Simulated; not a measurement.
# C2H6GaNSi: one molecule under many settings

How do the results and run time of C2H6GaNSi respond when the settings are drawn wide?

The runs use an electronic-structure code, Gaussian basis; the settings change from run to run.

## Step 1: The molecule

The structure was relaxed beforehand with PBE0-D4 in a triple-zeta def2 set.

SMILES `C/N=[C]1/[SiH2][GaH]1`, 11 atoms, charge 0, spin multiplicity 1.

Atoms are counted from 1 here; the program's logs count them from 0.

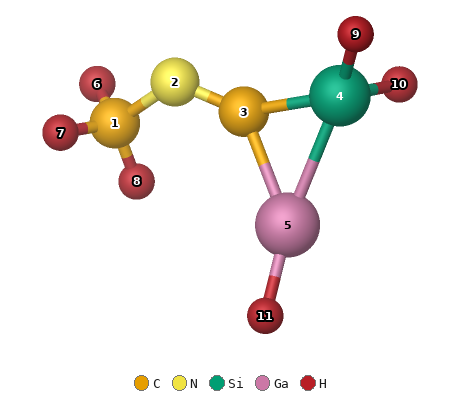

The geometry (carbon amber, nitrogen yellow, silicon teal, gallium pink, hydrogen red); atoms are numbered from 1 in the order of the file.

## Step 2: wB97M-V/def2-mTZVP

Options: atoms shaken by 0.15 Å.

Input file in.yaml:

```yaml
crystal:
  periodic: [false, false, false]
  atoms:
    - {symbol: C, position_ang: [0.177546, 1.732854, 0.478593]}
    - {symbol: N, position_ang: [0.513630, 0.673315, 0.647463]}
    - {symbol: C, position_ang: [0.270386, -0.445203, -0.352123]}
    - {symbol: Si, position_ang: [0.368718, -1.951938, -0.503385]}
    - {symbol: Ga, position_ang: [-1.289039, -0.960071, -0.685164]}
    - {symbol: H, position_ang: [1.184426, 2.658094, 0.094554]}
    - {symbol: H, position_ang: [-0.216460, 2.276206, 1.595701]}
    - {symbol: H, position_ang: [-0.548994, 2.209239, 0.009206]}
    - {symbol: H, position_ang: [1.029567, -3.239353, 0.071158]}
    - {symbol: H, position_ang: [0.767633, -2.392627, -1.872715]}
    - {symbol: H, position_ang: [-3.293985, -0.800681, -0.333277]}
basis:
  gaussian: {orbitals: def2-mTZVP}
hamiltonian: {xc: {name: wB97M-V}}
```

Started as:

```
$ dft run in.yaml --threads 4 --pin off --events-out ev --progress --plain --max-ram 10444MiB
```

What it wrote (excerpt; [...] marks lines left out):

```text
Functional definition: wB97M-V
  name "wB97M-V"
  cite "Mardirossian & Head-Gordon, J. Chem. Phys. 144, 214110 (2016) doi:10.1063/1.4952647"
  cite "Becke, J. Chem. Phys. 107, 8554 (1997) doi:10.1063/1.475007"
  cite "Vydrov & Van Voorhis, J. Chem. Phys. 133, 244103 (2010) doi:10.1063/1.3521275"
  # Of w^i u^j: cxij and so on, Table III.
[...]
  gx(w, u) = 1 - cx + cx01*u + cx10*w
  gss(w, u) = css00 + css04*u^4 + css10*w + css20*w^2 + css43*w^4*u^3
  gos(w, u) = cos00 + cos10*w + (cos20 + cos21*u)*w^2 + (cos60 + cos61*u)*w^6
[...]
      + integral(e_c_pw_mod_opposite_spin*gos(b97_w_opposite, b97_u_opposite)) + vv10(b, c)
1397 factors; their error is unknown
360 factors; integrals over basis functions are off by at most 9.2e-6 eV
[...]
mean field -63899.08368191 eV, -2348.2480129557 hartree, gradient 3.9e-5 eV, S^2 0.000000; 0 other end points of the search recorded, 0 dependent functions left out
reference -63899.08374090 eV, -2348.2480151234 hartree; 35, 35 occupied and 98, 98 virtual orbitals, 1397 factors
Total energy: -63899.08374090 eV, -2348.2480151234 hartree
```

Run time: 5.5 s. Hardware: 4 threads of AMD EPYC 7B13, shared host; peak memory 0.44 GiB.

## Step 3: r2SCAN50/def2-TZVPD

Set apart from the defaults: D3(BJ) with three-body dispersion.

Input file in.yaml:

```yaml
crystal:
  periodic: [false, false, false]
  atoms:
    - {symbol: C, position_ang: [0.392505, 1.916395, 0.588506]}
    - {symbol: N, position_ang: [0.871264, 0.559221, 0.595318]}
    - {symbol: C, position_ang: [0.339600, -0.318935, -0.118330]}
    - {symbol: Si, position_ang: [0.362312, -2.175458, -0.433563]}
    - {symbol: Ga, position_ang: [-1.596210, -0.857388, -0.552555]}
    - {symbol: H, position_ang: [1.206029, 2.575060, 0.272236]}
    - {symbol: H, position_ang: [0.124383, 2.209955, 1.606930]}
    - {symbol: H, position_ang: [-0.472319, 2.052422, -0.077234]}
    - {symbol: H, position_ang: [1.121657, -3.225015, 0.321530]}
    - {symbol: H, position_ang: [0.764428, -2.208039, -1.871406]}
    - {symbol: H, position_ang: [-3.113658, -0.528197, -0.331422]}
basis:
  gaussian: {orbitals: def2-TZVPD}
hamiltonian: {xc: {name: r2SCAN50}, dispersion: d3bjatm}
```

Same command.

What it wrote (excerpt; [...] marks lines left out):

```text
Functional definition: r2SCAN50
  name "r2SCAN50"
  cite "Bursch, Neugebauer, Ehlert & Grimme, J. Chem. Phys. 156, 134105 (2022) doi:10.1063/5.0086040"
  cite "Furness, Kaplan, Ning, Perdew & Sun, J. Phys. Chem. Lett. 11, 8208 (2020) doi:10.1021/acs.jpclett.0c02405"
  cite "Furness, Kaplan, Ning, Perdew & Sun, J. Phys. Chem. Lett. 11, 9248 (2020) doi:10.1021/acs.jpclett.0c03077"
  parent r2scan
[...]
1724 factors; their error is unknown
[...]
mean field -63910.43228794 eV, -2348.6650665350 hartree, gradient 2.7e-5 eV, S^2 0.000000; 0 other end points of the search recorded, 0 dependent functions left out
reference -63910.43229858 eV, -2348.6650669257 hartree; 35, 35 occupied and 227, 227 virtual orbitals, 1724 factors
Total energy: -63910.52830593 eV, -2348.6685951309 hartree
```

Run time: 6.5 s. Hardware: 4 threads of AMD EPYC 7B13, shared host; peak memory 0.71 GiB.

## Step 4: RPBE/def2-TZVPP

Options: D3(BJ) dispersion.

in.yaml: that of step 3 with these lines changed.

```diff
@@ -15,3 +15,4 @@
 basis:
-  gaussian: {orbitals: def2-TZVPD}
-hamiltonian: {xc: {name: r2SCAN50}, dispersion: d3bjatm}
+  gaussian: {orbitals: def2-TZVPP}
+hamiltonian: {xc: {name: RPBE}, dispersion: d3bj}
+output: {forces: true}
```

Launched as before.

What it wrote (excerpt; [...] marks lines left out):

```text
Functional definition: RPBE
  name "RPBE"
  cite "Hammer, Hansen & Nørskov, Phys. Rev. B 59, 7413 (1999) doi:10.1103/PhysRevB.59.7413"
  cite "Perdew, Burke & Ernzerhof, Phys. Rev. Lett. 77, 3865 (1996) doi:10.1103/PhysRevLett.77.3865"
[...]
1525 factors; their error is unknown
[...]
mean field -63913.84124919 eV, -2348.7903435501 hartree, gradient 4.9e-5 eV, S^2 0.000000; 0 other end points of the search recorded, 0 dependent functions left out
[...]
reference -63913.84129890 eV, -2348.7903453768 hartree; 35, 35 occupied and 232, 232 virtual orbitals, 1525 factors
Total energy: -63915.44003664 eV, -2348.8490979054 hartree
Atom 0 at     0.392505     1.916395     0.588506 Å, force    -0.077653     0.276023    -0.004270 eV/Å
Atom 1 at     0.871264     0.559221     0.595318 Å, force     0.438682     0.184236     0.585264 eV/Å
Atom 2 at     0.339600    -0.318935    -0.118330 Å, force    -0.106034    -0.584215    -0.565146 eV/Å
Atom 3 at     0.362312    -2.175458    -0.433563 Å, force    -0.139853    -0.047303     0.130152 eV/Å
Atom 4 at    -1.596210    -0.857388    -0.552555 Å, force    -0.018138     0.042157    -0.178829 eV/Å
Atom 5 at     1.206029     2.575060     0.272236 Å, force     0.180178     0.160364    -0.063774 eV/Å
Atom 6 at     0.124383     2.209955     1.606930 Å, force    -0.057977     0.076627     0.219652 eV/Å
Atom 7 at    -0.472319     2.052422    -0.077234 Å, force    -0.181560     0.011850    -0.141916 eV/Å
Atom 8 at     1.121657    -3.225015     0.321530 Å, force     0.159941    -0.153855     0.093709 eV/Å
Atom 9 at     0.764428    -2.208039    -1.871406 Å, force     0.017412     0.017549    -0.166535 eV/Å
Atom 10 at    -3.113658    -0.528197    -0.331422 Å, force    -0.214998     0.016566     0.091693 eV/Å
Dipole moment:    -0.238549     0.198518    -0.055284 e Å
```

Run time: 2.8 s. Hardware: 4 threads of AMD EPYC 7B13, shared host; peak memory 0.4 GiB.

Largest force 0.820 eV/Å, dipole 1.51 D.

## Step 5: LC-wPBE/aug-cc-pVDZ

Set apart from the defaults: a grid of angular degree 23, finite nuclei.

in.yaml: that of step 4 with these lines changed.

```diff
@@ -15,4 +15,3 @@
 basis:
-  gaussian: {orbitals: def2-TZVPP}
-hamiltonian: {xc: {name: RPBE}, dispersion: d3bj}
-output: {forces: true}
+  gaussian: {orbitals: aug-cc-pVDZ, final_grid: {core_spheres: 8, valence_spheres: 7, degree: 23}, nuclear_model: gaussian}
+hamiltonian: {xc: {name: LC-wPBE}}
```

Same command.

What it wrote (excerpt; [...] marks lines left out):

```text
Functional definition: LC-wPBE
  name "LC-wPBE"
  cite "Vydrov & Scuseria, J. Chem. Phys. 125, 234109 (2006) doi:10.1063/1.2409292"
  cite "Heyd & Scuseria, J. Chem. Phys. 120, 7274 (2004) doi:10.1063/1.1668634"
  cite "Ernzerhof & Perdew, J. Chem. Phys. 109, 3313 (1998) doi:10.1063/1.476928"
  cite "Perdew, Burke & Ernzerhof, Phys. Rev. Lett. 77, 3865 (1996) doi:10.1103/PhysRevLett.77.3865"
  parent pbe
[...]
1839 factors; their error is unknown
954 factors; integrals over basis functions are off by at most 6.6e-6 eV
[...]
mean field -63901.64032925 eV, -2348.3419680125 hartree, gradient 5.2e-5 eV, S^2 0.000000; 0 other end points of the search recorded, 0 dependent functions left out
reference -63901.64032927 eV, -2348.3419680131 hartree; 35, 35 occupied and 151, 151 virtual orbitals, 1839 factors
Total energy: -63901.64032927 eV, -2348.3419680131 hartree
```

It took 2.8 s on 4 threads of AMD EPYC 7B13, shared host; peak memory 0.53 GiB.

## Step 6: LC-wPBE/ANO-RCC-VTZP

in.yaml: that of step 5 with these lines changed.

```diff
@@ -15,3 +15,3 @@
 basis:
-  gaussian: {orbitals: aug-cc-pVDZ, final_grid: {core_spheres: 8, valence_spheres: 7, degree: 23}, nuclear_model: gaussian}
+  gaussian: {orbitals: ANO-RCC-VTZP}
 hamiltonian: {xc: {name: LC-wPBE}}
```

Launched as before.

What it wrote (excerpt; [...] marks lines left out):

```text
Functional definition: LC-wPBE
  name "LC-wPBE"
  cite "Vydrov & Scuseria, J. Chem. Phys. 125, 234109 (2006) doi:10.1063/1.2409292"
  cite "Heyd & Scuseria, J. Chem. Phys. 120, 7274 (2004) doi:10.1063/1.1668634"
  cite "Ernzerhof & Perdew, J. Chem. Phys. 109, 3313 (1998) doi:10.1063/1.476928"
  cite "Perdew, Burke & Ernzerhof, Phys. Rev. Lett. 77, 3865 (1996) doi:10.1103/PhysRevLett.77.3865"
  parent pbe
[...]
1782 factors; their error is unknown
628 factors; integrals over basis functions are off by at most 3.5e-5 eV
[...]
mean field -64441.40026271 eV, -2368.1777797048 hartree, gradient 4.1e-5 eV, S^2 0.000000; 0 other end points of the search recorded, 0 dependent functions left out
reference -64441.40026273 eV, -2368.1777797052 hartree; 35, 35 occupied and 216, 216 virtual orbitals, 1782 factors
Total energy: -64441.40026273 eV, -2368.1777797052 hartree
Relativity: scalar
```

Wall time 8.5 s (4 threads of AMD EPYC 7B13, shared host); peak memory 0.83 GiB.

## Step 7: B97M-V/cc-pVTZ-DK

This run has finite nuclei, a point charge of 2.00 e beside it.

in.yaml: that of step 6 with these lines changed.

```diff
@@ -15,3 +15,3 @@
 basis:
-  gaussian: {orbitals: ANO-RCC-VTZP}
-hamiltonian: {xc: {name: LC-wPBE}}
+  gaussian: {orbitals: cc-pVTZ-DK, nuclear_model: gaussian, point_charges: [{charge: 2.00, position_ang: [5.919, -0.251, -0.379]}]}
+hamiltonian: {xc: {name: B97M-V}}
```

The command is unchanged.

What it wrote (excerpt; [...] marks lines left out):

```text
Functional definition: B97M-V
  name "B97M-V"
  cite "Mardirossian & Head-Gordon, J. Chem. Phys. 142, 074111 (2015) doi:10.1063/1.4907719"
  cite "Becke, J. Chem. Phys. 107, 8554 (1997) doi:10.1063/1.475007"
  cite "Vydrov & Van Voorhis, J. Chem. Phys. 133, 244103 (2010) doi:10.1063/1.3521275"
  # Of w^i u^j: cxij and so on, Table III.
[...]
  gx(w, u) = cx00 + cx01*u + cx02*u^2 + (cx10 + cx11*u)*w
  gss(w, u) = css00 + css02*u^2 + css10*w + (css32*w^3 + css42*w^4)*u^2
  gos(w, u) = cos00 + cos01*u + cos03*u^3 + cos10*w + cos32*w^3*u^2
[...]
      + integral(e_c_pw_mod_opposite_spin*gos(b97_w_opposite, b97_u_opposite)) + vv10(b, c)
1507 factors; their error is unknown
[...]
mean field -64437.48914376 eV, -2368.0340487342 hartree, gradient 4.2e-5 eV, S^2 0.000000; 0 other end points of the search recorded, 0 dependent functions left out
reference -64437.48921612 eV, -2368.0340513937 hartree; 35, 35 occupied and 216, 216 virtual orbitals, 1507 factors
Total energy: -64437.48921612 eV, -2368.0340513937 hartree
Relativity: scalar
```

Wall time 8.5 s (4 threads of AMD EPYC 7B13, shared host); peak memory 0.47 GiB.

## Step 8: B2PLYP/x2c-TZVPPall

Set apart from the defaults: high accuracy.

in.yaml: that of step 7 with these lines changed.

```diff
@@ -15,3 +15,5 @@
 basis:
-  gaussian: {orbitals: cc-pVTZ-DK, nuclear_model: gaussian, point_charges: [{charge: 2.00, position_ang: [5.919, -0.251, -0.379]}]}
-hamiltonian: {xc: {name: B97M-V}}
+  gaussian: {orbitals: x2c-TZVPPall}
+hamiltonian: {xc: {name: B2PLYP}}
+accuracy: high
+output: {forces: true}
```

Launched as before.

What it wrote (excerpt; [...] marks lines left out):

```text
Functional definition: B2PLYP
  name "B2PLYP"
  cite "Grimme, J. Chem. Phys. 124, 034108 (2006) doi:10.1063/1.2148954"
  cite "Becke, Phys. Rev. A 38, 3098 (1988) doi:10.1103/PhysRevA.38.3098"
  cite "Lee, Yang & Parr, Phys. Rev. B 37, 785 (1988) doi:10.1103/PhysRevB.37.785"
[...]
4624 factors; integrals over basis functions are off by at most 3.5e-8 eV
[...]
mean field -64426.88359344 eV, -2367.6443019488 hartree, gradient 2.3e-8 eV, S^2 0.000000; 0 other end points of the search recorded, 0 dependent functions left out
17 core orbitals not correlated: weight in the atoms' cores, before any rotation towards them, 1.000 or more for the frozen orbitals, at most 0.000 for the correlated occupied ones
reference -64426.88362423 eV, -2367.6443030804 hartree; 18, 18 occupied and 232, 232 virtual orbitals, 4624 factors
second order -30.24727800 eV of doubles, -0.00000000 eV of singles
[...]
Atom 1 at     0.871264     0.559221     0.595318 Å, force     0.210038    -0.012718     0.219965 eV/Å
Atom 2 at     0.339600    -0.318935    -0.118330 Å, force     0.001077    -0.200512    -0.158212 eV/Å
Atom 3 at     0.362312    -2.175458    -0.433563 Å, force     0.097940    -0.215336    -0.114370 eV/Å
Atom 4 at    -1.596210    -0.857388    -0.552555 Å, force    -0.337578     0.031635    -0.053553 eV/Å
Atom 5 at     1.206029     2.575060     0.272236 Å, force    -0.091471    -0.069129     0.022351 eV/Å
Atom 6 at     0.124383     2.209955     1.606930 Å, force     0.016223    -0.034271    -0.113193 eV/Å
Atom 7 at    -0.472319     2.052422    -0.077234 Å, force     0.087683    -0.020644     0.064973 eV/Å
Atom 8 at     1.121657    -3.225015     0.321530 Å, force    -0.056416     0.111841    -0.073453 eV/Å
Atom 9 at     0.764428    -2.208039    -1.871406 Å, force    -0.037715    -0.016298     0.155844 eV/Å
Atom 10 at    -3.113658    -0.528197    -0.331422 Å, force     0.191381    -0.053605     0.004495 eV/Å
Dipole moment:    -0.268097     0.162225    -0.069704 e Å
```

It took 63 s on 4 threads of AMD EPYC 7B13, shared host; peak memory 2.2 GiB.

Largest force 0.488 eV/Å, dipole 1.54 D.

## Step 9: HSE06/def2-TZVPP

Set apart from the defaults: the search for lower states set to full.

in.yaml: that of step 8 with these lines changed.

```diff
@@ -15,5 +15,4 @@
 basis:
-  gaussian: {orbitals: x2c-TZVPPall}
-hamiltonian: {xc: {name: B2PLYP}}
-accuracy: high
-output: {forces: true}
+  gaussian: {orbitals: def2-TZVPP}
+hamiltonian: {xc: {name: HSE06}}
+scf: {lower_state_search: full}
```

Launched as before.

What it wrote (excerpt; [...] marks lines left out):

```text
Functional definition: HSE06
  name "HSE06"
  cite "Heyd, Scuseria & Ernzerhof, J. Chem. Phys. 118, 8207 (2003) doi:10.1063/1.1564060"
  cite "Krukau, Vydrov, Izmaylov & Scuseria, J. Chem. Phys. 125, 224106 (2006) doi:10.1063/1.2404663"
  cite "Heyd & Scuseria, J. Chem. Phys. 120, 7274 (2004) doi:10.1063/1.1668634"
  cite "Ernzerhof & Perdew, J. Chem. Phys. 109, 3313 (1998) doi:10.1063/1.476928"
  cite "Perdew, Burke & Ernzerhof, Phys. Rev. Lett. 77, 3865 (1996) doi:10.1103/PhysRevLett.77.3865"
  parent pbe
[...]
  # The whole range is PBE's own exchange, as in plane waves. The composition of these papers is wPBEh.
[...]
1573 factors; their error is unknown
127 factors; integrals over basis functions are off by at most 4.7e-7 eV
[...]
mean field -63901.32509033 eV, -2348.3303831959 hartree, gradient 4.3e-5 eV, S^2 0.000000; 0 other end points of the search recorded, 0 dependent functions left out
reference -63901.32513902 eV, -2348.3303849853 hartree; 35, 35 occupied and 232, 232 virtual orbitals, 1573 factors
Total energy: -63901.32513902 eV, -2348.3303849853 hartree
```

It took 4.6 s on 4 threads of AMD EPYC 7B13, shared host; peak memory 0.81 GiB.

## Step 10: r2SCAN0/cc-pVTZ-DK

Options: atoms shaken by 0.03 Å.

Input file in.yaml:

```yaml
crystal:
  periodic: [false, false, false]
  atoms:
    - {symbol: C, position_ang: [0.361723, 1.968502, 0.615103]}
    - {symbol: N, position_ang: [0.944105, 0.556655, 0.590585]}
    - {symbol: C, position_ang: [0.350966, -0.353351, -0.085415]}
    - {symbol: Si, position_ang: [0.336497, -2.170859, -0.420369]}
    - {symbol: Ga, position_ang: [-1.666660, -0.885356, -0.610651]}
    - {symbol: H, position_ang: [1.223025, 2.559477, 0.318112]}
    - {symbol: H, position_ang: [0.056098, 2.262203, 1.638985]}
    - {symbol: H, position_ang: [-0.449885, 2.053918, -0.004990]}
    - {symbol: H, position_ang: [1.130125, -3.206618, 0.298285]}
    - {symbol: H, position_ang: [0.823935, -2.169823, -1.852098]}
    - {symbol: H, position_ang: [-3.145663, -0.470135, -0.311523]}
basis:
  gaussian: {orbitals: cc-pVTZ-DK}
hamiltonian: {xc: {name: r2SCAN0}}
output: {forces: true}
```

Launched as before.

What it wrote (excerpt; [...] marks lines left out):

```text
Functional definition: r2SCAN0
  name "r2SCAN0"
  cite "Bursch, Neugebauer, Ehlert & Grimme, J. Chem. Phys. 156, 134105 (2022) doi:10.1063/5.0086040"
  cite "Furness, Kaplan, Ning, Perdew & Sun, J. Phys. Chem. Lett. 11, 8208 (2020) doi:10.1021/acs.jpclett.0c02405"
  cite "Furness, Kaplan, Ning, Perdew & Sun, J. Phys. Chem. Lett. 11, 9248 (2020) doi:10.1021/acs.jpclett.0c03077"
  parent r2scan
[...]
1585 factors; their error is unknown
[...]
mean field -64446.43958002 eV, -2368.3629711999 hartree, gradient 4.7e-5 eV, S^2 0.000000; 0 other end points of the search recorded, 0 dependent functions left out
[...]
reference -64446.43959190 eV, -2368.3629716366 hartree; 35, 35 occupied and 216, 216 virtual orbitals, 1585 factors
Total energy: -64446.43959190 eV, -2368.3629716366 hartree
Relativity: scalar
Atom 0 at     0.361723     1.968502     0.615103 Å, force     2.893252    -1.746835     1.766926 eV/Å
Atom 1 at     0.944105     0.556655     0.590585 Å, force    -2.284945    -0.471656    -0.598170 eV/Å
Atom 2 at     0.350966    -0.353351    -0.085415 Å, force     0.325330     2.453182     1.025928 eV/Å
Atom 3 at     0.336497    -2.170859    -0.420369 Å, force     0.035456    -0.298174    -0.672917 eV/Å
Atom 4 at    -1.666660    -0.885356    -0.610651 Å, force     0.846367     0.171138     0.560392 eV/Å
Atom 5 at     1.223025     2.559477     0.318112 Å, force    -0.365454     0.464975    -0.034789 eV/Å
Atom 6 at     0.056098     2.262203     1.638985 Å, force     0.454656    -0.456777    -0.520406 eV/Å
Atom 7 at    -0.449885     2.053918    -0.004990 Å, force    -1.852959     0.215101    -1.766701 eV/Å
Atom 8 at     1.130125    -3.206618     0.298285 Å, force     0.003656    -0.133362     0.116284 eV/Å
Atom 9 at     0.823935    -2.169823    -1.852098 Å, force    -0.226322    -0.037003     0.286085 eV/Å
Atom 10 at    -3.145663    -0.470135    -0.311523 Å, force     0.170962    -0.160589    -0.162631 eV/Å
Dipole moment:    -0.392608     0.159304    -0.113119 e Å
```

Wall time 6.5 s (4 threads of AMD EPYC 7B13, shared host); peak memory 0.88 GiB.

Largest force 3.814 eV/Å, dipole 2.11 D.

## Step 11: The runs in one table

```
               level  charge  multiplicity               geometry  functions  energy (eV)   time
  wB97M-V/def2-mTZVP       0             1                 shaken        133   -63899.084  5.5 s
 r2SCAN50/def2-TZVPD       0             1                relaxed        262   -63910.528  6.5 s
     RPBE/def2-TZVPP       0             1                relaxed        267   -63915.440  2.8 s
 LC-wPBE/aug-cc-pVDZ       0             1                relaxed        186   -63901.640  2.8 s
LC-wPBE/ANO-RCC-VTZP       0             1                relaxed        251   -64441.400  8.5 s
   B97M-V/cc-pVTZ-DK       0             1  relaxed, point charge        251   -64437.489  8.5 s
 B2PLYP/x2c-TZVPPall       0             1                relaxed        267   -64435.050   63 s
    HSE06/def2-TZVPP       0             1                relaxed        267   -63901.325  4.6 s
  r2SCAN0/cc-pVTZ-DK       0             1                 shaken        251   -64446.440  6.5 s
```

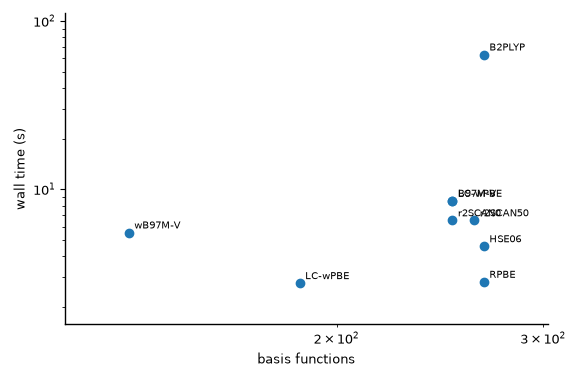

Wall time against the number of basis functions (shared host).

## Step 12: Results

```
                                         quantity                       value
                                             runs                           9
                                         quickest  LC-wPBE/aug-cc-pVDZ, 2.8 s
                                          slowest   B2PLYP/x2c-TZVPPall, 63 s
spread of total energies, same state and geometry                    540.1 eV
                  dipole, same state and geometry              1.51 to 1.54 D
```

In words: B2PLYP/x2c-TZVPPall took 23 times as long as LC-wPBE/aug-cc-pVDZ. The jobs differ in tasks and options as well as level. Total energies at one charge and spin differ by 540 eV between levels, so only differences within one level mean anything. Some of these runs are scalar-relativistic and others not, which shifts the totals of all-electron atoms past neon by several eV an atom and more; core potentials, where a basis has them, take the core out of the total altogether. At the PBE0-D4/def2-TZVP geometry and in the same state, the sound runs without point charges leave forces up to 0.82 eV/Å (RPBE/def2-TZVPP), against 3.8 eV/Å where the atoms were moved.
